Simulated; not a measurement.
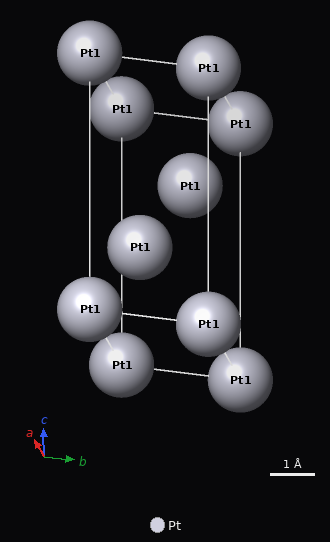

Figure 1. The structure as given in the input (spheres-only view of the cell 3 times as large as that of the calculation, set on its symmetry axes, seen at an oblique angle; atoms are numbered from 1 in the order of the input).

# Run report: Pt, geometry relaxation

- system: Pt (R-3m, 1 atom in the cell)
- method: DFT PBE, scalar-relativistic, plane waves, PAW, no spin polarisation

The structure derives from an entry of the Crystallography Open Database. It belongs to a series of runs on one base structure; here: film's bulk on the substrate's plane, third vector and atoms relaxed. Figures and captions count atoms from 1; the log counts them from 0 in places.

The input:
```yaml
crystal:
  lattice:
    - [2.8545944814, 0.0, 0.0]
    - [-1.4272972407, 2.4721513384, 0.0]
    - [1.4272972407, 0.8240504461, 2.2466410125]
  atoms:
    - { symbol: Pt, position: [0.0, 0.0, 0.0] }
basis:
  ecutwfc: 420
kpoints:
  mp_grid: { grid: [12, 12, 15] }
hamiltonian:
  xc: pbe
scf:
  occupations: { method: gaussian, width: 0.1 }
output:
  forces: true
  stress: true
  eigenvalues: true
relax:
  adjacent_minimum: "off"
  f_tol: 0.01
  max_steps: 50
  cell: { fix: [a, b, gamma], stress_tol: 0.1 }
```

Machine: 1 thread of Arm Neoverse V1, 24 GiB of memory available, shared host.

Launch command:
```bash
dft run input.yaml --threads 1 --pin off --max-ram 2560MiB --backend cpu --events-out ev --progress --plain --runs-dir out
```

Log:
```
Warning: crystal.symmetry: narrowed to the stabiliser of the k-point mesh — unitary ops 12 → 4; excluded 8 operations that carry a point of the 12×12×15 mesh (shift [0, 0, 0]) off the mesh (the run samples exactly the mesh kpoints.mp_grid names, as under crystal.symmetry.detect: false, and its converged state has the mesh's symmetry, not the crystal's; ε∞, the Born charges and the force constants of a linear response (`dielectric:` by the response, `phonons.method: dfpt`) are averaged over those of the crystal's operations that the state keeps within a tolerance, where `mesh_tensors`, `unaveraged_element` or `gamma_mean_max_change_ev_ang2` stands beside them; a row that `dielectric.field_direction` solves alone is averaged likewise, with nothing beside; a Γ-centred mesh of equal divisions is mapped onto itself by every operation and keeps the whole group, as does a half-shifted one under kpoints.further_shifts: images)
Engine: dft, aarch64-unknown-linux-gnu
Pseudopotentials: kind: paw
Pseudopotential: Pt, paw, valence charge 18, recommended cutoff 420 eV (normal), Pt.paw
Functional definition: PBE
  parameter kappa = 0.804
  parameter beta = 0.06672455060314922
  exchange = pbe_x(kappa = kappa, mu = beta*pi^2/3)
  correlation = pbe_c(beta = beta)
Crystal: 1 atoms, lattice volume = 15.855 Å³
Basis set: ecut = 420 eV, 319 PW (Γ), exchange–correlation on 40×40×40 points (8 copies of the dense FFT grid, shifted against one another)
Bands: 13, of which v1, the nominal top of the filled ones, is band 9 counted from 1 (8 counted from 0)
Symmetry: 4 space group operations
k-points: 589 of 2160
Non-local potential: Pt, projectors of the file, l = 0: 3, l = 1: 2, l = 2: 2, l = 3: 1
PAW form: soft (Blöchl's): semilocal exchange-correlation on the pseudo side does not see the compensation charge
PAW one-centre angular grid: Pt, 590 points (default); XC on 64 Gauss nodes
Initial density: superposition of atomic densities (neutral atoms: chi_scale 0, normalization atom), corrected by the library's trained network
Initial wavefunctions: pseudopotential atomic-orbital guess
Functional: x = pbe(κ = 0.804, μ = 0.2195149727645171), c = pbe(β = 0.06672455060314922)
SCF iter   1: F=—  HF=-12523.011471 eV  |F-HF|=—  |Δ(HF+E_count)|=         —  Δρ=3.61e-3  dr2=3.48e-4  ethr=1.77e-3  ⟨swp⟩=5.0  Hψ=41749  notcnv=0
preconditioner: auto → none  [metal: Δε(μ)=0.006 eV  Ē_g=13.690 eV  σ=0.100 eV  W_gap=0.04  n_scr=6 (ndim 8)  ℏωp=29.5 eV  f_vac=0.000  D(μ)=1.85/eV (n_scr^D=26)  sad-step TF]
SCF iter   2: F=—  HF=-12523.011880 eV  |F-HF|=—  |Δ(HF+E_count)|=   4.09e-4  Δρ=1.95e-3  dr2=1.02e-4  ethr=1.93e-6  ⟨swp⟩=2.3  Hψ=15479  notcnv=0
SCF iter   3: F=—  HF=-12523.012046 eV  |F-HF|=—  |Δ(HF+E_count)|=   1.65e-4  Δρ=3.17e-4  dr2=1.49e-5  ethr=5.69e-7  ⟨swp⟩=2.0  Hψ=10517  notcnv=0
SCF iter   4: F=—  HF=-12523.012039 eV  |F-HF|=—  |Δ(HF+E_count)|=   6.29e-6  Δρ=8.35e-5  dr2=3.05e-7  ethr=8.28e-8  ⟨swp⟩=2.1  Hψ=10455  notcnv=0
iter 5 did not close the SCF: its close was put off for the readings that it lacked (scf_convergence_deferred on its scf_iter line)
SCF iter   5: F=-12523.012040 eV  HF=-12523.012040 eV  |F-HF|=6.66e-9  |Δ(HF+E_count)|=   2.99e-7  Δρ=1.98e-5  dr2=1.43e-8  ethr=1.70e-9  ⟨swp⟩=2.3  Hψ=10500  notcnv=0
SCF iter   6: F=-12523.012040 eV  HF=-12523.012040 eV  |F-HF|=9.37e-10  |Δ(HF+E_count)|=   9.18e-9  Δρ=3.66e-6  dr2=1.61e-9  ethr=7.94e-11  ⟨swp⟩=2.0  Hψ=25236  notcnv=0
SCF 1 converged in 6 iterations: F = -12523.012040 eV  dr2 = 1.61e-9
  greatest PAW one-centre occupation: 1.000 electrons in one spin orbital (limit 2), on the Pt atom at site 0 (counted from 0), in its partial waves of l = 0
relax step   1: F+E_penalty+E_count = -12523.01203965 eV  Δ(F+E_penalty+E_count) = +0.000e0 eV  max|allowed force component| = 0.000e0 eV/Å  Δτ_max = 0.0000 Å  P = -2.818 GPa  Ω = 15.855 Å³  fix = [a, b, gamma]  reactions: a -5.181, b -3.450 GPa; gamma +1.000 GPa/rad  (6 SCF iters, dr2 threshold 1.00e-7 eV, accepted)
Crystal: 1 atoms, lattice volume = 15.868 Å³
Initial density: handed on by an earlier stage of this run
Initial wavefunctions: those handed on with the density
iter 1 solved again at ethr=2.28e-8 eV; its pass at ethr=3.10e-3 eV (dr2=4.10e-6 eV) is discarded
SCF iter   1: F=—  HF=-12523.012036 eV  |F-HF|=—  |Δ(HF+E_count)|=         —  Δρ=2.00e-4  dr2=1.84e-6  ethr=2.28e-8  ⟨swp⟩=2.3  Hψ=48502  notcnv=0
preconditioner: auto → none  [metal: Δε(μ)=0.007 eV  Ē_g=13.680 eV  σ=0.100 eV  W_gap=0.04  n_scr=6 (ndim 8)  ℏωp=29.5 eV  f_vac=0.000  D(μ)=1.87/eV (n_scr^D=26)]
SCF iter   2: F=—  HF=-12523.012036 eV  |F-HF|=—  |Δ(HF+E_count)|=   7.12e-7  Δρ=7.47e-5  dr2=1.70e-7  ethr=1.02e-8  ⟨swp⟩=2.0  Hψ=12365  notcnv=0
SCF iter   3: F=-12523.012036 eV  HF=-12523.012036 eV  |F-HF|=4.42e-9  |Δ(HF+E_count)|=  9.55e-10  Δρ=2.14e-5  dr2=2.01e-8  ethr=4.38e-10  ⟨swp⟩=4.0  Hψ=23609  notcnv=0
SCF 2 converged in 3 iterations: F = -12523.012036 eV  dr2 = 2.01e-8
relax step   2: F+E_penalty+E_count = -12523.01203571 eV  Δ(F+E_penalty+E_count) = +3.947e-6 eV  max|allowed force component| = 0.000e0 eV/Å  Δτ_max = 0.0000 Å  P = -3.030 GPa  Ω = 15.868 Å³  energy of the carried Pulay correction = -6.212e-6 eV  fix = [a, b, gamma]  reactions: a -5.384, b -3.580 GPa; gamma +1.042 GPa/rad  (3 SCF iters, dr2 threshold 7.88e-8 eV, accepted)
Crystal: 1 atoms, lattice volume = 15.862 Å³
iter 1 solved again at ethr=3.45e-9 eV; its pass at ethr=3.10e-3 eV (dr2=6.21e-7 eV) is discarded
SCF iter   1: F=—  HF=-12523.012041 eV  |F-HF|=—  |Δ(HF+E_count)|=         —  Δρ=6.70e-5  dr2=2.31e-7  ethr=3.45e-9  ⟨swp⟩=2.3  Hψ=48586  notcnv=0
preconditioner: auto → none  [metal: Δε(μ)=0.009 eV  Ē_g=13.684 eV  σ=0.100 eV  W_gap=0.05  n_scr=6 (ndim 8)  ℏωp=29.5 eV  f_vac=0.000  D(μ)=1.87/eV (n_scr^D=26)]
SCF iter   2: F=-12523.012040 eV  HF=-12523.012040 eV  |F-HF|=3.00e-9  |Δ(HF+E_count)|=   3.29e-7  Δρ=2.11e-5  dr2=1.42e-8  ethr=2.17e-10  ⟨swp⟩=2.4  Hψ=28283  notcnv=0
SCF 3 converged in 2 iterations: F = -12523.012040 eV  dr2 = 1.42e-8
relax step   3: F+E_penalty+E_count = -12523.01204046 eV  Δ(F+E_penalty+E_count) = -4.755e-6 eV  max|allowed force component| = 0.000e0 eV/Å  Δτ_max = 0.0000 Å  P = -2.942 GPa  Ω = 15.862 Å³  energy of the carried Pulay correction = -3.643e-6 eV  fix = [a, b, gamma]  reactions: a -5.301, b -3.525 GPa; gamma +1.025 GPa/rad  (2 SCF iters, dr2 threshold 3.91e-8 eV, accepted)
Initial wavefunctions: pseudopotential atomic-orbital guess (no wavefunctions were taken with the density)
iter 1 solved again at ethr=1.02e-8 eV; its pass at ethr=3.10e-3 eV (dr2=1.83e-6 eV) is discarded
SCF iter   1: F=—  HF=-12523.012044 eV  |F-HF|=—  |Δ(HF+E_count)|=         —  Δρ=4.88e-5  dr2=1.96e-8  ethr=1.02e-8  ⟨swp⟩=2.9  Hψ=61684  notcnv=0
SCF iter   2: F=—  HF=-12523.012045 eV  |F-HF|=—  |Δ(HF+E_count)|=   3.39e-7  Δρ=2.39e-5  dr2=4.07e-9  ethr=1.09e-10  ⟨swp⟩=1.2  Hψ=8193  notcnv=0
SCF iter   3: F=—  HF=-12523.012045 eV  |F-HF|=—  |Δ(HF+E_count)|=   1.96e-7  Δρ=2.99e-6  dr2=4.28e-10  ethr=2.26e-11  ⟨swp⟩=1.1  Hψ=8018  notcnv=0
SCF iter   4: F=-12523.012045 eV  HF=-12523.012045 eV  |F-HF|=1.04e-10  |Δ(HF+E_count)|=   2.00e-9  Δρ=5.60e-7  dr2=4.84e-12  ethr=1.00e-12  ⟨swp⟩=3.0  Hψ=30429  notcnv=0
SCF 4 converged in 4 iterations: F = -12523.012045 eV  dr2 = 4.84e-12
relax step   4: F+E_penalty+E_count = -12523.01204480 eV  Δ(F+E_penalty+E_count) = -4.342e-6 eV  max|allowed force component| = 0.000e0 eV/Å  Δτ_max = 0.0000 Å  P = -2.943 GPa  Ω = 15.862 Å³  fix = [a, b, gamma]  reactions: a -5.301, b -3.526 GPa; gamma +1.025 GPa/rad  stress off target by 2.31e-3 GPa on what of the cell is left free  SCF on the basis re-selected at this cell (its energy is not comparable with the rows above)  (4 SCF iters)
```

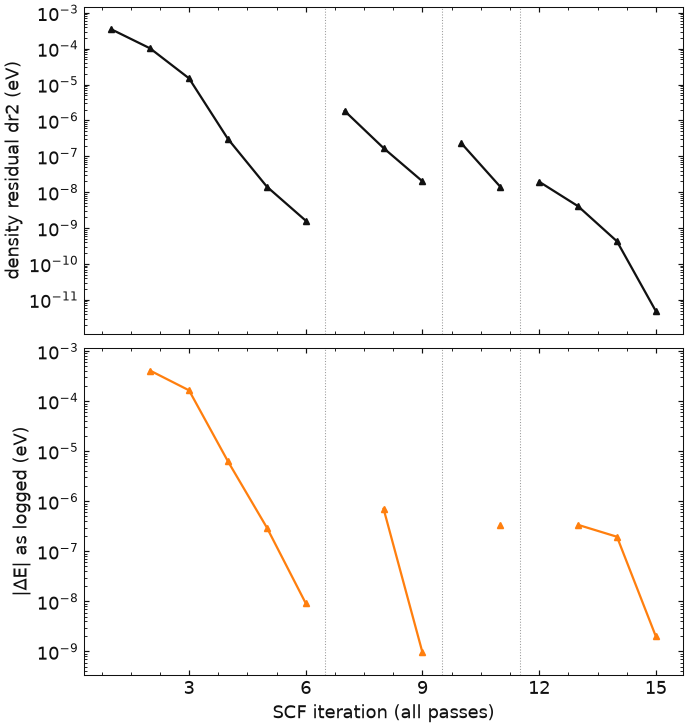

Figure 2. Convergence of the self-consistent field: density residual dr2 and size of the energy change against the SCF iteration. The dotted lines part the SCF passes of the relaxation: geometry steps, rejected trials and re-solves on a re-selected basis. The passes take 6, 3, 2 and 4 iterations.

```
basis re-selected at this cell: Δ(F+E_penalty+E_count) = -4.342e-6 eV, ΔP = -0.000 GPa vs the last step (what re-selecting the basis moved, of the pressure what is left beyond the Pulay correction that the steps carried, after the strain that the cell walked since its last selection, with what the two solves' SCF thresholds leave and, on support functions, any second-order correction that the steps lacked; it is no measure of the basis error at this ecutwfc). This SCF's stress stands 2.31e-3 GPa from its target on what of the cell is left free (relax.cell.stress_tol is 1.00e-1 GPa) and its largest allowed force component is 0.00e0 eV/Å (relax.f_tol is 1.00e-2 eV/Å): within both
SCF converged after 4 iterations
Free energy (F): -12523.012045 eV
Harris-Foulkes:  -12523.012045 eV  (|F-HF|=1.04e-10)
Internal energy: -12523.002713 eV  (E = F + TS)
E sigma→0 (E₀):  -12523.007379 eV
Entropy (-TS):   -0.009332 eV (-9.332 meV/atom)
Fermi energy:    21.879600 eV
--- Per-component energies (eV) ---
  E_band       = -151.543874
  E_kinetic    = 636.616825
  E_local      = -1528.805348  (includes V_loc(G=0)·N_el)
  E_nonlocal   = 199.847450
  E_hartree    = 565.692585
  E_xc         = -261.411499
  E_vxc        = -302.342531  (∫ρ·V_xc dr)
  E_paw        = -9453.874857  (= ΣΔE_a)
  E_vpaw       = -288.245733  (= ΣTr[D̂ρ^β])
  E_aug_tail   = 0.000215  (compensation charges beyond the density's cutoff)
  E_ewald      = -2681.068083
  E_smearing   = -0.009332  (= −TS)
  E_closure    = 0.000000  (closes the sum)
  Σ components = -12523.012045   (vs F -12523.012045, Δ=0.00e0)
--- Forces (eV/Å), atoms counted from 1 ---
  atom   1  Pt    -0.00000000     0.00000000     0.00000000
  max |Σ_I F_I| component: 1.23e-32 eV/Å
--- Stress (GPa, compression-positive) ---
       -4.416679      -0.005527       0.001238
       -0.005527      -4.410297       0.000715
        0.001238       0.000715      -0.001002
  P = ⅓ Tr σ = -2.9427 GPa (-29.427 kbar)
--- Band table (eV; the first three rows and the last of 589) ---
  k-point 0: bands = ["-76.4443", "-30.4930", "-30.4559", "-30.4550", "12.1945", "18.2157", "18.2171", "18.6531", "20.3874", "20.3879", "36.5884", "40.9058", "40.9066"]
  k-point 1: bands = ["-76.4430", "-30.5121", "-30.4590", "-30.4581", "12.3769", "18.3029", "18.3042", "18.5606", "20.3302", "20.3308", "36.8736", "41.0136", "41.1641"]
  k-point 2: bands = ["-76.4392", "-30.5660", "-30.4678", "-30.4669", "12.9014", "18.3356", "18.5276", "18.5288", "20.2077", "20.2084", "37.5963", "39.1414", "41.8922"]
  k-point 588: bands = ["-76.4196", "-30.8423", "-30.5497", "-30.5020", "15.0451", "18.1069", "18.5649", "21.0870", "21.7556", "22.3841", "27.2270", "36.3274", "40.2710"]
--- Relaxed structure (3 steps of the walk, 3 accepted, 1 SCFs on fresh bases) ---
  F+E_penalty+E_count = -12523.01204480 eV   max|allowed force component| = 0.000e0 eV/Å   (the final SCF, on the basis selected at the relaxed cell)
  cell:  # Å, volume = 15.8625 Å³
    - [2.854594476141808, -3.0373986774238872e-9, 0.00017330787338950464]
    - [-1.4272972407013673, 2.472151338397633, 1.8339512501311994e-11]
    - [1.4274336350532824, 0.8241291934316626, 2.2478801087436135]
  atoms:
    - { symbol: Pt, position: [0.0, 0.0, 0.0] }
```

Trajectory as extended XYZ (Å, eV, eV/Å), 4 frames, from step=1 to step=4:
```
1
Lattice="2.8546 0.0000 0.0000 -1.4273 2.4722 0.0000 1.4273 0.8240 2.2466" Properties=species:S:1:pos:R:3:forces:R:3 step=1 energy=-12523.01204 pressure_GPa=-2.82
Pt    0.0000    0.0000    0.0000    0.0000   0.0000   0.0000
1
Lattice="2.8546 0.0000 0.0002 -1.4273 2.4722 0.0000 1.4275 0.8241 2.2487" Properties=species:S:1:pos:R:3:forces:R:3 step=2 energy=-12523.01204 pressure_GPa=-3.03
Pt    0.0000    0.0000    0.0000    0.0000   0.0000   0.0000
1
Lattice="2.8546 0.0000 0.0002 -1.4273 2.4722 0.0000 1.4274 0.8241 2.2479" Properties=species:S:1:pos:R:3:forces:R:3 step=3 energy=-12523.01204 pressure_GPa=-2.94
Pt    0.0000    0.0000    0.0000    0.0000   0.0000   0.0000
1
Lattice="2.8546 0.0000 0.0002 -1.4273 2.4722 0.0000 1.4274 0.8241 2.2479" Properties=species:S:1:pos:R:3:forces:R:3 step=4 energy=-12523.01204 pressure_GPa=-2.94
Pt    0.0000    0.0000    0.0000    0.0000   0.0000   0.0000
```

Summary:

```tsv
quantity	value
outcome	converged
space group (tolerance 0.01 Å)	R-3m (166)
electrons treated	18
free energy	−12523.0120 eV
Fermi energy	21.880 eV
gap on the k-point mesh	none (metallic)
pressure	−2.94 GPa
final volume	15.86 Å³
largest force (length of the vector) at the end	under 0.001 eV/Å
final cell	a = 2.855 Å, b = 2.855 Å, c = 2.787 Å, α = 90.00°, β = 59.19°, γ = 120.00°
wall time	29 s
peak memory	0.4 GiB
```

Remarks:

Warnings of the run: the k-point mesh lowers the symmetry that the run can use. Spin–orbit coupling is left out, which matters for Pt.
